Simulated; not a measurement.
# AgCl (Fm-3m): H_Cl, q = +1

Wanted: the geometry of H_Cl at charge +1 in AgCl (Fm-3m), and the states that it brings. We take a cell of 54 host atoms with 1 Cl taken out and 1 H put in.

Method: plane-wave PAW DFT, r2SCAN; relaxation and single points of a defect supercell at fixed charge in a uniform background.

### Step 1. Set-up

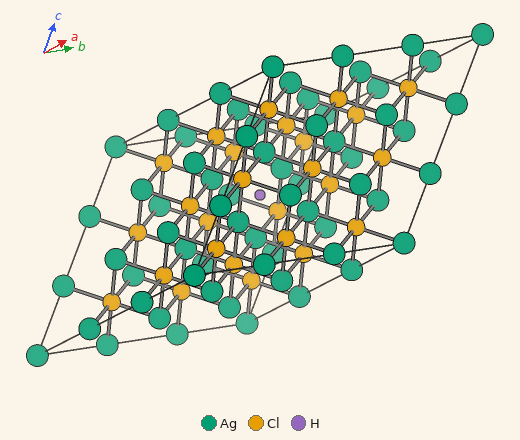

The cell as given, from a free direction (silver teal, chlorine orange, hydrogen purple). Bonds to atoms that aren't drawn are left out. Some periodic images of atoms are drawn too.

The cell holds 54 atoms: 27 Ag, 26 Cl and 1 H. Cell: a = 11.763 Å, b = 11.763 Å, c = 11.763 Å, α = 60.0°, β = 60.0°, γ = 60.0°. It derives from AgCl (space group Fm-3m). Nearest the centre at fractional (0.500, 0.500, 0.500): H28 at 0.00 Å, Ag51 at 2.77 Å, Ag47 at 2.77 Å, Ag35 at 2.77 Å, Ag45 at 2.77 Å, Ag29 at 2.77 Å, Ag33 at 2.77 Å, Cl10 at 3.92 Å. The cell carries charge +1.

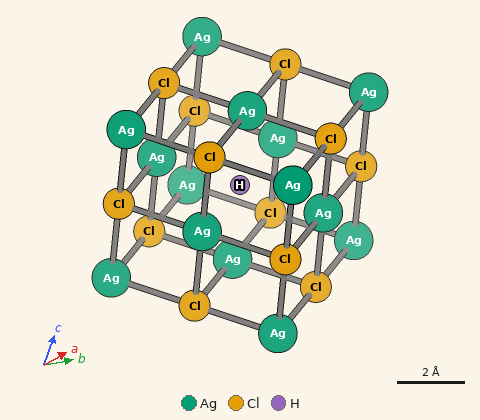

The atoms within 5 Å of the centre.

As a file:

```xyz
54
Lattice="0.0000 8.3180 8.3180 8.3180 0.0000 8.3180 8.3180 8.3180 0.0000" Properties=species:S:1:pos:R:3 pbc="T T T"
Ag    0.0000    0.0000    0.0000
Cl    2.7727    2.7727    2.7727
Ag    2.7727    2.7727    0.0000
Cl    5.5453    5.5453    2.7727
Ag    5.5453    5.5453    0.0000
Cl    8.3180    8.3180    2.7727
Ag    2.7727    0.0000    2.7727
Cl    5.5453    2.7727    5.5453
Ag    5.5453    2.7727    2.7727
Cl    8.3180    5.5453    5.5453
Ag    8.3180    5.5453    2.7727
Cl   11.0907    8.3180    5.5453
Ag    5.5453    0.0000    5.5453
Cl    8.3180    2.7727    8.3180
Ag    8.3180    2.7727    5.5453
Cl   11.0907    5.5453    8.3180
Ag   11.0907    5.5453    5.5453
Cl   13.8633    8.3180    8.3180
Ag    0.0000    2.7727    2.7727
Cl    2.7727    5.5453    5.5453
Ag    2.7727    5.5453    2.7727
Cl    5.5453    8.3180    5.5453
Ag    5.5453    8.3180    2.7727
Cl    8.3180   11.0907    5.5453
Ag    2.7727    2.7727    5.5453
Cl    5.5453    5.5453    8.3180
Ag    5.5453    5.5453    5.5453
H     8.3180    8.3180    8.3180
Ag    8.3180    8.3180    5.5453
Cl   11.0907   11.0907    8.3180
Ag    5.5453    2.7727    8.3180
Cl    8.3180    5.5453   11.0907
Ag    8.3180    5.5453    8.3180
Cl   11.0907    8.3180   11.0907
Ag   11.0907    8.3180    8.3180
Cl   13.8633   11.0907   11.0907
Ag    0.0000    5.5453    5.5453
Cl    2.7727    8.3180    8.3180
Ag    2.7727    8.3180    5.5453
Cl    5.5453   11.0907    8.3180
Ag    5.5453   11.0907    5.5453
Cl    8.3180   13.8633    8.3180
Ag    2.7727    5.5453    8.3180
Cl    5.5453    8.3180   11.0907
Ag    5.5453    8.3180    8.3180
Cl    8.3180   11.0907   11.0907
Ag    8.3180   11.0907    8.3180
Cl   11.0907   13.8633   11.0907
Ag    5.5453    5.5453   11.0907
Cl    8.3180    8.3180   13.8633
Ag    8.3180    8.3180   11.0907
Cl   11.0907   11.0907   13.8633
Ag   11.0907   11.0907   11.0907
Cl   13.8633   13.8633   13.8633
```

Screening for the image-charge correction: ε∞ = 5.33, ε0 = 16.41, computed on the host (DFPT, PBEsol, on the r2SCAN cell), and a cell off the functional's own equilibrium shifts the ionic part.

The cell's shortest repeat is 11.8 Å.

Spin is on, and the cell's moment is fixed at 1 μB.

### Step 2. Geometry, r2SCAN

Each atom starts 0.05 Å or so off its site in a random direction: a symmetric start keeps its symmetry, and would miss off-centre moves and Jahn–Teller distortions. Forces are taken at one point at (¼, ¼, ¼). The cell holds 1 electron fewer than the neutral one, with a uniform background that keeps it neutral on the whole. The electron count is odd, so at least one spin is unpaired; this run locks the moment at 1 μB.

Input file qp1_M1.relax/input.yaml:

```yaml
crystal:
  lattice:
    - [0.0, 2.772663, 2.772663]
    - [2.772663, 0.0, 2.772663]
    - [2.772663, 2.772663, 0.0]
  atoms:
    - { symbol: Ag, position: [0.0, 0.0, 0.0] }
    - { symbol: Cl, position: [0.5, 0.5, 0.5] }
  supercell: [3, 3, 3]
  defects: [{ substitution: { at: 27, symbol: H } }]
total_charge: 1
basis:
  ecutwfc: 500
  xc_grid: 2
hamiltonian:
  xc: r2scan
  pseudopotentials: { kind: paw, paw: { folder: soft_1 } }
kpoints:
  mp_grid: { grid: [1, 1, 1], shift: [0.25, 0.25, 0.25] }
magnetization:
  spin_polarized: true
  initial_magnetization: 1
  spin_locking: { lock_magnetization: hard }
scf:
  occupations: { method: fixed }
  max_iter: 60
output:
  forces: true
  charged_corrections: { epsilon: 5.33, static_epsilon: 16.41 }
relax:
  f_tol: 0.02
  max_steps: 80
  random_displacement: { amplitude: 0.05, seed: 8270 }
checkpoint:
  write: "../qp1_M1.relax.run"
  compress: false
  write_wavefunctions: true
  write_every: 100000
```

Command:

```console
$ dft run input.yaml --threads 4 --pin off --max-ram 15073MiB --backend cpu --events-out ev --progress --plain --runs-dir out
```

Numbers of over 12 decimals in the logs are rounded to 6 here.

The log of the run:

```text
[... repeated set-up lines and file paths are left out, and long positions are rounded to six places ...]
Warning: This run holds its total moment fixed (magnetization.spin_locking.lock_magnetization: hard) and mixes its density by anderson or broyden (scf.mixing.algorithm, typed or taken by auto). [...]
Engine: dft, x86_64-unknown-linux-gnu
Pseudopotentials: kind: paw
Pseudopotential: Ag, paw, valence charge 19, recommended cutoff 500 eV (meta_gga), soft_1/Ag.paw
Pseudopotential: Cl, paw, valence charge 7, recommended cutoff 500 eV (meta_gga), soft_1/Cl.paw
Pseudopotential: H, paw, valence charge 1, recommended cutoff 500 eV (meta_gga), soft_1/H.paw
Functional definition: r2SCAN
  parameter k0 = 0.174
  parameter k1 = 0.065
  parameter a1 = 4.9479
  exchange = r2scan_x(k0 = k0, k1 = k1, a1 = a1)
  correlation = r2scan_c
Crystal: 54 atoms, lattice volume = 1151.026 Å³
Basis set: ecut = 500 eV, 29123 PW (Γ), exchange–correlation on 180×180×180 points (8 copies of the dense FFT grid, shifted against one another)
Bands: 418, of which v1, the nominal top of the filled ones, is band 348 counted from 1 (347 counted from 0)
Symmetry: 1 space group operations
k-points: 1
Non-local potential: Ag, projectors of the file, l = 0: 3, l = 1: 2, l = 2: 2, l = 3: 1
Non-local potential: Cl, projectors of the file, l = 0: 2, l = 1: 2, l = 2: 1
Non-local potential: H, projectors of the file, l = 0: 2, l = 1: 1
PAW form: soft (Blöchl's): semilocal exchange-correlation on the pseudo side does not see the compensation charge
PAW frozen core: Ag, regenerated for the run's functional (the file was generated under x = pbe(κ = 0.804, μ = 0.219515), c = pbe(β = 0.066725))
PAW frozen core: Cl, regenerated for the run's functional (the file was generated under x = pbe(κ = 0.804, μ = 0.219515), c = pbe(β = 0.066725))
PAW one-centre angular grid: Ag, 590 points (default); XC on 160 Gauss nodes
PAW one-centre angular grid: Cl, 302 points (default); XC on 160 Gauss nodes
PAW one-centre angular grid: H, 302 points (default); XC on 160 Gauss nodes
Starting moments: Σ|m| = 1 μB on 54 of 54 sites
Initial wavefunctions: pseudopotential atomic-orbital guess
Functional: x = r2scan, c = r2scan; τ floored in thin density (d = 2e-4 eV/Å³)
SCF iter   1: F=—  HF=-233554.400737 eV  |F-HF|=—  |Δ(HF+E_count)|=         —  Δρ=3.43e-2 (↑3.34e-2 ↓3.43e-2)  dr2=6.75e1  dr2_τ=2.11e-1  dr2_m=1.55e-2  M=1.000 μB ∫|m|=1.059 μB  β_m=1.20  ethr=3.10e-3  ⟨swp⟩=5.0  Hψ=2290  notcnv=0  defer=132
preconditioner: auto → Resta (q_TF=auto, 2.508 Å⁻¹)  ε∞=5.6  [insulator: Δε(μ)=0.004 eV  Ē_g=11.118 eV  n_scr=330 (ndim 8)  ℏωp=24.0 eV  f_vac=0.014  ε∞_Penn≈5.6]
spin=Collinear: Resta preconditioning applied to the charge; magnetization (m = ρ↑ − ρ↓) channel mixes plain (no charge-response kernel on spin).
SCF iter   2: F=—  HF=-233539.051352 eV  |F-HF|=—  |Δ(HF+E_count)|=    1.53e1  Δρ=1.78e-2 (↑1.78e-2 ↓1.73e-2)  dr2=2.14e1  dr2_τ=1.59e-1  dr2_m=1.26e-3  M=1.000 μB ∫|m|=1.168 μB  β_m=1.20  ethr=3.10e-3  ⟨swp⟩=3.0  Hψ=1239  notcnv=0  defer=137  κ⁻¹=1.0e0(r=1)
SCF iter   3: F=—  HF=-233533.229198 eV  |F-HF|=—  |Δ(HF+E_count)|=    5.82e0  Δρ=7.14e-3 (↑6.44e-3 ↓7.14e-3)  dr2=1.41e0  dr2_τ=1.37e-2  dr2_m=3.29e-2  M=1.000 μB ∫|m|=1.193 μB  β_m=1.20  ethr=3.07e-3  ⟨swp⟩=3.0  Hψ=1246  notcnv=0  defer=137  κ⁻¹=2.0e-2(r=2)
SCF iter   4: F=—  HF=-233533.290933 eV  |F-HF|=—  |Δ(HF+E_count)|=   6.17e-2  Δρ=4.23e-3 (↑4.23e-3 ↓4.22e-3)  dr2=4.87e-1  dr2_τ=4.42e-3  dr2_m=1.01e-2  M=1.000 μB ∫|m|=1.161 μB  β_m=1.20  ethr=2.03e-4  ⟨swp⟩=2.5  Hψ=1253  notcnv=0  defer=137  κ⁻¹=1.2e-2(r=3)
SCF iter   5: F=—  HF=-233533.508117 eV  |F-HF|=—  |Δ(HF+E_count)|=   2.17e-1  Δρ=5.52e-3 (↑2.02e-3 ↓5.52e-3)  dr2=9.39e-1  dr2_τ=3.43e-3  dr2_m=6.09e-2  M=1.000 μB ∫|m|=1.142 μB  β_m=1.20  ethr=7.00e-5  ⟨swp⟩=3.0  Hψ=1354  notcnv=0  defer=137  κ⁻¹=3.2e-3(r=4)
SCF iter   6: F=—  HF=-233533.508518 eV  |F-HF|=—  |Δ(HF+E_count)|=   4.01e-4  Δρ=5.34e-3 (↑2.06e-3 ↓5.34e-3)  dr2=8.91e-1  dr2_τ=3.24e-3  dr2_m=5.48e-2  M=1.000 μB ∫|m|=1.136 μB  β_m=1.20  ethr=7.00e-5  ⟨swp⟩=1.0  Hψ=710  notcnv=0  defer=137  κ⁻¹=4.5e-6(r=5)
SCF iter   7: F=—  HF=-233533.499648 eV  |F-HF|=—  |Δ(HF+E_count)|=   8.87e-3  Δρ=3.40e-3 (↑1.99e-3 ↓3.40e-3)  dr2=3.96e-1  dr2_τ=1.44e-3  dr2_m=1.78e-2  M=1.000 μB ∫|m|=1.137 μB  β_m=1.20  ethr=7.00e-5  ⟨swp⟩=3.5  Hψ=1143  notcnv=0  defer=137  κ⁻¹=3.5e-6(r=6)
SCF iter   8: F=—  HF=-233533.503476 eV  |F-HF|=—  |Δ(HF+E_count)|=   3.83e-3  Δρ=7.72e-4 (↑7.72e-4 ↓7.04e-4)  dr2=3.13e-2  dr2_τ=1.75e-4  dr2_m=7.47e-4  M=1.000 μB ∫|m|=1.181 μB  β_m=1.20  ethr=5.69e-5  ⟨swp⟩=3.5  Hψ=1498  notcnv=0  defer=137  κ⁻¹=3.3e-6(r=7)
SCF iter   9: F=—  HF=-233533.507476 eV  |F-HF|=—  |Δ(HF+E_count)|=   4.00e-3  Δρ=5.43e-4 (↑3.92e-4 ↓5.43e-4)  dr2=7.64e-3  dr2_τ=1.27e-4  dr2_m=1.05e-3  M=1.000 μB ∫|m|=1.144 μB  β_m=1.20  ethr=4.50e-6  ⟨swp⟩=3.0  Hψ=1281  notcnv=0  defer=137  κ⁻¹=2.9e-6(r=8)
SCF iter  10: F=—  HF=-233533.511926 eV  |F-HF|=—  |Δ(HF+E_count)|=   4.45e-3  Δρ=2.67e-4 (↑2.67e-4 ↓2.47e-4)  dr2=2.85e-3  dr2_τ=4.40e-5  dr2_m=2.29e-5  M=1.000 μB ∫|m|=1.155 μB  β_m=1.20  ethr=1.10e-6  ⟨swp⟩=2.5  Hψ=1442  notcnv=0  defer=137  κ⁻¹=4.7e-6(r=8)
SCF iter  11: F=—  HF=-233533.512685 eV  |F-HF|=—  |Δ(HF+E_count)|=   7.59e-4  Δρ=1.82e-4 (↑1.50e-4 ↓1.82e-4)  dr2=9.16e-4  dr2_τ=1.32e-5  dr2_m=8.59e-5  M=1.000 μB ∫|m|=1.153 μB  β_m=1.20  ethr=4.10e-7  ⟨swp⟩=2.0  Hψ=1203  notcnv=0  defer=137  κ⁻¹=4.6e-5(r=8)
SCF iter  12: F=—  HF=-233533.513149 eV  |F-HF|=—  |Δ(HF+E_count)|=   4.63e-4  Δρ=1.16e-4 (↑6.03e-5 ↓1.16e-4)  dr2=4.49e-4  dr2_τ=2.75e-6  dr2_m=3.27e-5  M=1.000 μB ∫|m|=1.154 μB  β_m=1.20  ethr=1.32e-7  ⟨swp⟩=2.0  Hψ=1117  notcnv=0  defer=137  κ⁻¹=2.6e-5(r=8)
SCF iter  13: F=—  HF=-233533.513253 eV  |F-HF|=—  |Δ(HF+E_count)|=   1.04e-4  Δρ=6.01e-5 (↑2.83e-5 ↓6.01e-5)  dr2=1.40e-4  dr2_τ=6.47e-7  dr2_m=7.73e-6  M=1.000 μB ∫|m|=1.155 μB  β_m=1.20  ethr=6.46e-8  ⟨swp⟩=2.0  Hψ=1136  notcnv=0  defer=137  κ⁻¹=3.2e-5(r=8)
SCF iter  14: F=—  HF=-233533.513271 eV  |F-HF|=—  |Δ(HF+E_count)|=   1.87e-5  Δρ=1.67e-5 (↑1.27e-5 ↓1.67e-5)  dr2=1.16e-5  dr2_τ=1.05e-7  dr2_m=2.66e-7  M=1.000 μB ∫|m|=1.157 μB  β_m=1.20  ethr=2.01e-8  ⟨swp⟩=3.0  Hψ=1140  notcnv=0  defer=137  κ⁻¹=6.1e-6(r=8)
SCF iter  15: F=—  HF=-233533.513273 eV  |F-HF|=—  |Δ(HF+E_count)|=   2.02e-6  Δρ=9.64e-6 (↑7.81e-6 ↓9.64e-6)  dr2=3.79e-6  dr2_τ=4.48e-8  dr2_m=7.51e-8  M=1.000 μB ∫|m|=1.157 μB  β_m=1.20  ethr=1.44e-9  ⟨swp⟩=3.5  Hψ=1993  notcnv=0  κ⁻¹=2.9e-6(r=8)
[...]
SCF iter   5: F=—  HF=-233535.335501 eV  |F-HF|=—  |Δ(HF+E_count)|=  3.78e-10  Δρ=1.39e-6 (↑3.30e-7 ↓1.39e-6)  dr2=3.87e-8  dr2_τ=3.13e-10  dr2_m=3.81e-9  M=1.000 μB ∫|m|=1.125 μB  β_m=1.20  ethr=1.00e-12  ⟨swp⟩=2.0  Hψ=1531  notcnv=0
Mixer restart at iter 5: flushing history
SCF iter   6: F=—  HF=-233535.335501 eV  |F-HF|=—  |Δ(HF+E_count)|=  1.46e-10  Δρ=3.05e-6 (↑5.71e-7 ↓3.05e-6)  dr2=1.79e-7  dr2_τ=1.30e-9  dr2_m=1.66e-8  M=1.000 μB ∫|m|=1.125 μB  β_m=1.20  ethr=1.00e-12  ⟨swp⟩=3.0  Hψ=2014  notcnv=0  κ⁻¹=1.0e0(r=1)
SCF iter   7: F=—  HF=-233535.335501 eV  |F-HF|=—  |Δ(HF+E_count)|=  7.86e-10  Δρ=2.05e-6 (↑1.57e-7 ↓2.05e-6)  dr2=8.80e-8  dr2_τ=8.53e-10  dr2_m=1.04e-8  M=1.000 μB ∫|m|=1.125 μB  β_m=1.20  ethr=1.00e-12  ⟨swp⟩=1.0  Hψ=2269  notcnv=0  κ⁻¹=1.2e-1(r=2)
SCF iter   8: F=—  HF=-233535.335501 eV  |F-HF|=—  |Δ(HF+E_count)|=  1.75e-10  Δρ=1.84e-6 (↑1.41e-7 ↓1.84e-6)  dr2=6.92e-8  dr2_τ=7.01e-10  dr2_m=8.58e-9  M=1.000 μB ∫|m|=1.125 μB  β_m=1.20  ethr=1.00e-12  ⟨swp⟩=1.0  Hψ=844  notcnv=0  κ⁻¹=4.7e-4(r=3)
SCF iter   9: F=—  HF=-233535.335501 eV  |F-HF|=—  |Δ(HF+E_count)|=   2.79e-9  Δρ=3.63e-6 (↑1.13e-7 ↓3.63e-6)  dr2=2.67e-7  dr2_τ=2.82e-9  dr2_m=3.39e-8  M=1.000 μB ∫|m|=1.125 μB  β_m=1.20  ethr=1.00e-12  ⟨swp⟩=2.0  Hψ=1527  notcnv=0  κ⁻¹=1.7e-4(r=4)
SCF iter  10: F=—  HF=-233535.335501 eV  |F-HF|=—  |Δ(HF+E_count)|=   2.47e-9  Δρ=1.89e-6 (↑9.82e-8 ↓1.89e-6)  dr2=7.32e-8  dr2_τ=7.73e-10  dr2_m=9.13e-9  M=1.000 μB ∫|m|=1.125 μB  β_m=1.20  ethr=1.00e-12  ⟨swp⟩=1.0  Hψ=1552  notcnv=0  κ⁻¹=6.7e-5(r=5)
SCF iter  11: F=—  HF=-233535.335501 eV  |F-HF|=—  |Δ(HF+E_count)|=  8.73e-11  Δρ=1.49e-6 (↑6.91e-8 ↓1.49e-6)  dr2=2.75e-8  dr2_τ=4.17e-10  dr2_m=5.92e-9  M=1.000 μB ∫|m|=1.125 μB  β_m=1.20  ethr=1.00e-12  ⟨swp⟩=2.0  Hψ=1197  notcnv=0  κ⁻¹=4.9e-5(r=6)
SCF iter  12: F=—  HF=-233535.335501 eV  |F-HF|=—  |Δ(HF+E_count)|=  4.07e-10  Δρ=9.75e-7 (↑6.93e-8 ↓9.75e-7)  dr2=1.15e-8  dr2_τ=1.77e-10  dr2_m=2.43e-9  M=1.000 μB ∫|m|=1.125 μB  β_m=1.20  ethr=1.00e-12  ⟨swp⟩=1.5  Hψ=952  notcnv=0  κ⁻¹=4.6e-5(r=7)
SCF iter  13: F=—  HF=-233535.335501 eV  |F-HF|=—  |Δ(HF+E_count)|=  5.82e-11  Δρ=1.08e-6 (↑7.91e-8 ↓1.08e-6)  dr2=2.39e-8  dr2_τ=2.47e-10  dr2_m=2.84e-9  M=1.000 μB ∫|m|=1.125 μB  β_m=1.20  ethr=1.00e-12  ⟨swp⟩=2.0  Hψ=1527  notcnv=0  κ⁻¹=4.0e-5(r=8)
SCF iter  14: F=-233535.335501 eV  HF=-233535.335501 eV  |F-HF|=1.60e-9  |Δ(HF+E_count)|=  1.16e-10  Δρ=3.10e-7 (↑3.19e-8 ↓3.10e-7)  dr2=2.01e-9  dr2_τ=2.08e-11  dr2_m=2.28e-10  M=1.000 μB ∫|m|=1.125 μB  ethr=1.00e-12  ⟨swp⟩=1.5  Hψ=922  notcnv=0
at 2 of the mixer's solves, the last at iteration 4, it left a direction of its history that read negative out of its fit and stepped the other way along it
SCF 25 converged in 14 iterations: F = -233535.335501 eV  dr2 = 2.01e-9
NSCF: frozen V_eff on 1 k-points
the band table was solved once a step of the walk had ended and its energy, with any forces and stress, was formed, with the checks that follow a solve (2324 applications of the Hamiltonian). They found nothing against the state; [...]
SCF converged after 14 iterations
Stability not checked: this state was not tested for a lower state beside it, because the mixer in use, unlike msr1, does not test its closes by its own steps (another_mixer; see scf.mixing.algorithm and scf.lower_state_search)
Magnetization: 1.0000 μB (348.0000 up, 347.0000 down)
Absolute magnetization: 1.1214 μB (∫|ρ↑−ρ↓|, with the PAW one-centre terms)
Spin contamination: 0.0004 ħ² per cell (⟨S²⟩ above its minimum at these occupations)
Per-site moments (μB) at R_I (Å): [(0.00203756, 1.040075), (0.032039, 1.133012), (0.028057, 1.109630), [... 51 left out ...]
Free energy (F): -233535.335501 eV
Harris-Foulkes:  -233535.335501 eV  (|F-HF|=1.60e-9)
Internal energy: -233535.335501 eV  (E = F + TS)
E sigma→0 (E₀):  -233535.335501 eV
Fermi energy:    7.454442 (↑ 7.407599, ↓ 7.454442) eV
--- Per-component energies (eV) ---
  E_band       = -10567.369261
  E_kinetic    = 16643.935437
  E_local      = -85818.748581  (includes V_loc(G=0)·N_el)
  E_nonlocal   = 1767.849321
  E_hartree    = 39855.448161
  E_xc         = -6721.331376
  E_vxc        = -9241.255372  (∫ρ·V_xc dr)
  E_paw        = -124818.231962  (= ΣΔE_a)
  E_vpaw       = -14228.823940  (= ΣTr[D̂ρ^β])
  E_aug_tail   = 0.004661  (compensation charges beyond the density's cutoff)
  E_vtau       = 598.772823  (kinetic-family band-sum trace: ∫τ·v_τ [+ j·A + Jᵃ·Aᵃ] dr)
  E_ewald      = -74426.963331
  E_core_change = -17.297833  (= ΣΔE_core)
  E_smearing   = -0.000000  (= −TS)
  E_closure    = -0.000000  (closes the sum)
  E_deformation_potential = 13.952924  (in the stress; not in F)
  Σ components = -233535.335501   (vs F -233535.335501, Δ=0.00e0)
--- Forces (eV/Å), atoms counted from 1 ---
  atom   1  Ag    -0.00113562     0.00365830     0.00078472
  atom   2  Cl    -0.00071778     0.00011850    -0.00010982
  [... 7 atoms left out ...]
  atom  10  Cl     0.00002104    -0.00114140    -0.00048295
  [... 1 atom left out ...]
  atom  12  Cl    -0.00016672    -0.00059672    -0.00022345
  [... 3 atoms left out ...]
  atom  16  Cl    -0.00081413    -0.00077018     0.00105956
  [... 11 atoms left out ...]
  atom  28  H      0.00047654    -0.00053878    -0.00243512
  atom  29  Ag    -0.00173059    -0.00017062     0.00211013
  [... 3 atoms left out ...]
  atom  33  Ag    -0.00108528     0.00049816    -0.00083382
  [... 1 atom left out ...]
  atom  35  Ag    -0.00156627    -0.00056705     0.00135239
  [... 9 atoms left out ...]
  atom  45  Ag     0.00177580    -0.00225365     0.00214432
  [... 1 atom left out ...]
  atom  47  Ag     0.00366884    -0.00280037     0.00167649
  [... 3 atoms left out ...]
  atom  51  Ag     0.00050947     0.00087136    -0.00168559
  [... 3 atoms left out ...]
  max |Σ_I F_I| component: 4.62e-3 eV/Å
--- Charged-cell corrections in eV (Makov–Payne, q = +1.000 e, ε = 16.410) ---
  F (periodic)     = -233535.335501  (uncorrected; the corrections below are reported, never added to it)
  E_corr1          = +0.120918  (monopole, q²α_M/2εL)
  F Makov-Payne    = -233535.214583  (F + E_corr1; no measured alignment; for a localised charge, not one spread in a band: unchecked)
  no potential alignment in this run, which stands beside a crystal: run the host's input off dft write-host-input, and read the two finished runs by dft place-levels (neither reads a slab, a wire or a sheet, whose cell leaves a vacuum)
--- Band table (eV) ---
  k-point 0 ↑: bands = ["-85.7711", "-85.7702", "-85.2601", "-85.2578", [... 410 left out ...] "16.2730", "16.3040", "16.3176", "16.3644"]
  k-point 0 ↓: bands = ["-85.7709", "-85.7700", "-85.2543", "-85.2520", [... 410 left out ...] "16.2825", "16.3116", "16.3285", "16.3722"]
--- Relaxed structure (24 steps of the walk, 21 accepted, 0 SCFs on fresh bases) ---
  F+E_penalty+E_count = -233535.33550119 eV   max|allowed force component| = 3.779e-3 eV/Å
  atoms:
    - { symbol: Ag, position: [9.274341839077965e-6, 0.016651, -0.017572] }
    - { symbol: Cl, position: [0.167549, 0.166823, 0.170480] }
    [... 7 atoms left out ...]
    - { symbol: Cl, position: [0.166819, 0.500055, 0.499420] }
    [... 1 atom left out ...]
    - { symbol: Cl, position: [0.167099, 0.504713, 0.839106] }
    [... 3 atoms left out ...]
    - { symbol: Cl, position: [0.177752, 0.818632, 0.508657] }
    [... 11 atoms left out ...]
    - { symbol: H, position: [0.500647, 0.433018, 0.566040] }
    - { symbol: Ag, position: [0.357988, 0.353575, 0.646227] }
    [... 3 atoms left out ...]
    - { symbol: Ag, position: [0.339535, 0.656701, 0.342083] }
    [... 1 atom left out ...]
    - { symbol: Ag, position: [0.404375, 0.610529, 0.578673] }
    [... 9 atoms left out ...]
    - { symbol: Ag, position: [0.596370, 0.420391, 0.388547] }
    [... 1 atom left out ...]
    - { symbol: Ag, position: [0.643020, 0.352579, 0.645617] }
    [... 3 atoms left out ...]
    - { symbol: Ag, position: [0.661142, 0.656905, 0.342567] }
    [... 3 atoms left out ...]
```

The job ended after 36 min (4 threads of Intel Xeon 6975P-C (Granite Rapids), shared host; peak memory 7.1 GiB).

(Part 1 of 2 ends here.)

[Logs are printed without paths, hosts, clocks, repeated set-up lines and the standing remarks that a program may print on its own settings, such as how far it seeks lower states.]

[Hosts, paths, dates, database ids (printed as entryN), source tags and the programs' standing remarks are cut or masked in the printed files.]

[A defect's name tells the site on which it was built; relaxed atoms can leave that site.]

[For some hosts the program warned that the k-mesh of the response run may be too coarse for force constants and the static dielectric constant; such warnings are not shown here.]
